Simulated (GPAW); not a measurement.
Consider LiMoO2 (R-3m).

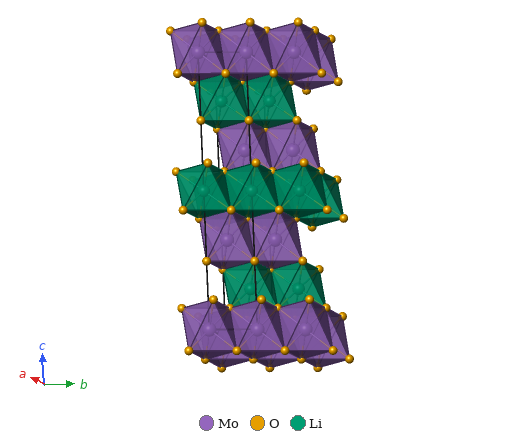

The structure (molybdenum purple, oxygen orange, lithium teal). 1×2×1 conventional cells are drawn. Some periodic images of atoms are drawn too.

```cif
data_structure
_symmetry_space_group_name_H-M 'P 1'
_symmetry_Int_Tables_number 1
_cell_length_a 5.5836
_cell_length_b 5.5836
_cell_length_c 5.5836
_cell_angle_alpha 28.716
_cell_angle_beta 28.716
_cell_angle_gamma 28.716
_cell_volume 35.53
loop_
_atom_site_label
_atom_site_type_symbol
_atom_site_fract_x
_atom_site_fract_y
_atom_site_fract_z
_atom_site_occupancy
Mo1 Mo 0.00000 0.00000 0.00000 1
O2 O 0.75361 0.75361 0.75361 1
O3 O 0.24639 0.24639 0.24639 1
Li4 Li 0.50000 0.50000 0.50000 1
```

Absorber: atom 1, with 6 O at 2.12 Å (distorted octahedral, site symmetry -3m). Method: GPAW, LDA, excited-electron core hole (neutral cell), 16-atom cell with 5.5 Å between holes, 5×5×5 k points, dipole transitions, Gaussian full width 1.78 eV up to 4 eV, rising linearly to 3.5 eV at 25 eV.

Where do the maxima of the Mo L₃ edge fall?

Main maxima up to 30 eV above the zero (height): 2.0 eV (6.78), 15.0 eV (0.59) and 28.6 eV (0.63). At an L edge the dipole rule selects empty d (and weakly s) states on the absorber, and the strong line at the onset measures the empty part of its d band. 

The Mo L₃ spectrum (energy from the lowest empty level; intensity scaled to a mean of 1 over the first 20 eV; polarised curves are means over the symmetry-equivalent atoms):

| E (eV) | isotropic | ε ⊥ c | ε ∥ c |
| --- | --- | --- | --- |
| -2.0 | 0.00 | 0.00 | 0.00 |
| -0.5 | 0.20 | 0.20 | 0.19 |
| 1.0 | 3.68 | 3.53 | 3.98 |
| 2.5 | 5.52 | 5.18 | 6.21 |
| 4.0 | 0.55 | 0.54 | 0.59 |
| 5.5 | 0.11 | 0.13 | 0.07 |
| 7.0 | 0.20 | 0.25 | 0.10 |
| 8.5 | 0.23 | 0.28 | 0.12 |
| 10.0 | 0.27 | 0.31 | 0.18 |
| 11.5 | 0.29 | 0.31 | 0.25 |
| 13.0 | 0.44 | 0.44 | 0.42 |
| 14.5 | 0.58 | 0.65 | 0.43 |
| 16.0 | 0.53 | 0.61 | 0.37 |
| 17.5 | 0.37 | 0.40 | 0.32 |
| 19.0 | 0.36 | 0.35 | 0.40 |
| 20.5 | 0.42 | 0.39 | 0.50 |
| 22.0 | 0.44 | 0.43 | 0.47 |
| 23.5 | 0.45 | 0.48 | 0.41 |
| 25.0 | 0.50 | 0.52 | 0.46 |
| 26.5 | 0.57 | 0.57 | 0.56 |
| 28.0 | 0.62 | 0.62 | 0.64 |
| 29.5 | 0.61 | 0.59 | 0.65 |
| 31.0 | 0.53 | 0.51 | 0.56 |

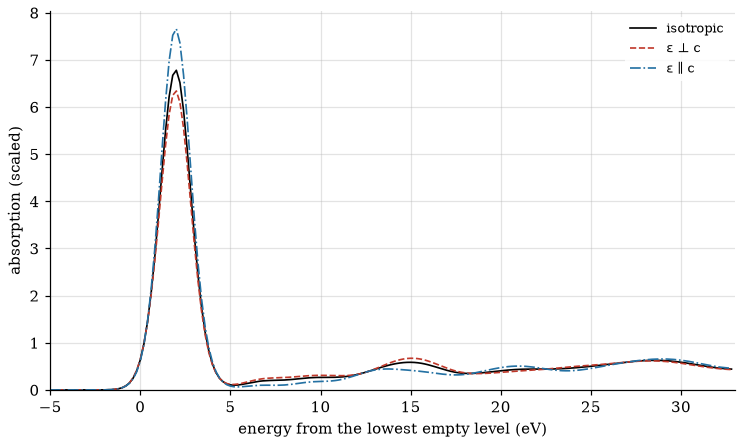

The Mo L₃ edge.

Only the L₃ part is meant: spin–orbit coupling of the core level isn't computed and the L₂ copy isn't added. The script folds with a Gaussian, whereas the core hole's own line is a Lorentzian, so the onset is too steep and the first peak too high. The primitive cell holds an odd number of electrons, so a spin-paired run has to come out metallic; that is right for a metal, but some such compounds are magnetic or distorted insulators. The holes are only 5.5 Å apart, so the shape is probably not converged with cell size; no larger cell was run here. The mesh is coarse (0.31 Å⁻¹ between points), so small maxima may be mesh ripples. The structure is a computed Materials Project entry and may be a hypothetical form.

Run times and hardware (GPAW, LDA, LiMoO2, cutoff 500 eV), all on 2 MPI ranks of Arm Neoverse V2, shared host:

| run | atoms | k-mesh | spectrum's k-mesh | empty bands | core hole | wall time |
| --- | --- | --- | --- | --- | --- | --- |
| SCF | 4 | 10×10×10 | – | – | – | 2 min |
| core-level spectrum | 16 | 5×5×5 | 5×5×5 | 108 | XCH | 9.2 min |

[Banner, clock and machine lines of the logs are left out without a mark of their own.]

[Logs are printed without paths, hosts, clocks, repeated set-up lines and the standing remarks that a program may print on its own settings, such as how far it seeks lower states.]

[Hosts, paths, dates, database ids (printed as entryN), source tags and the programs' standing remarks are cut or masked in the printed files.]

[Lists of maxima count a maximum above −3 eV only where it reaches 4 % of the highest in the window and stands out from its surroundings by 2 % of it (1.5 % where it reaches 55 %); shoulders and weaker maxima are passed over, and of the rest the first, up to two pre-edge ones and the few strongest are named.]
